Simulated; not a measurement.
# Spectral function of monolayer Tl₄O₃

A single sheet of Tl₄O₃, cut from the crystal (space group P2₁/m), with relaxed atoms (a = 7.747 Å and b = 3.503 Å in the plane). On the left, the states along lines of the zone; on the right, cuts at fixed wave vector, each scaled to its own maximum. Computed with PBEsol (a plane-wave cutoff of 420 eV and 4 × 8 × 1 k-points). Zero is the highest filled state on the path.

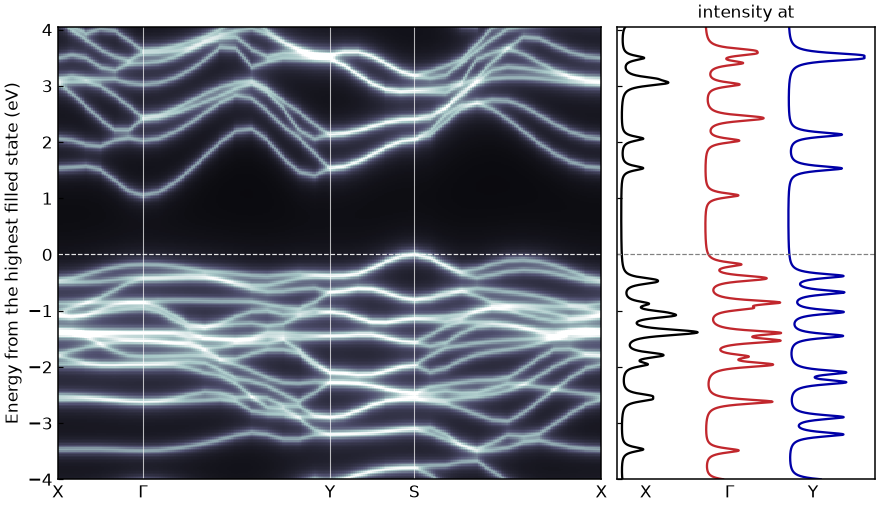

The highest filled state on the path lies at S, the lowest empty one at Γ: an indirect gap of 1.05 eV, with 1.23 eV for the smallest vertical step, at Γ. The curve at X has its uppermost filled peaks at −0.47, −0.88 and −1.08 eV.

For this picture levels are drawn 100 meV wide (full width at half height), and joined by number between the computed points, so a crossing can look like a narrow gap; bright means much weight. No photoemission matrix elements are included. Photoemission itself sees only the part below zero. Whether Tl₄O₃ takes this crystal structure at room conditions isn't tested here. Gaps from this functional are too small as a rule. Spin–orbit coupling is left out. It splits the 6p states of Tl by over 1 eV, so the real states there look different.

Run time: 49 s on 4 threads of Arm Neoverse V2, shared host (SCF, states at listed k-points and DOS, PBEsol, Tl4O3, 14 atoms, k-mesh 4×8×1, cutoff 420 eV).
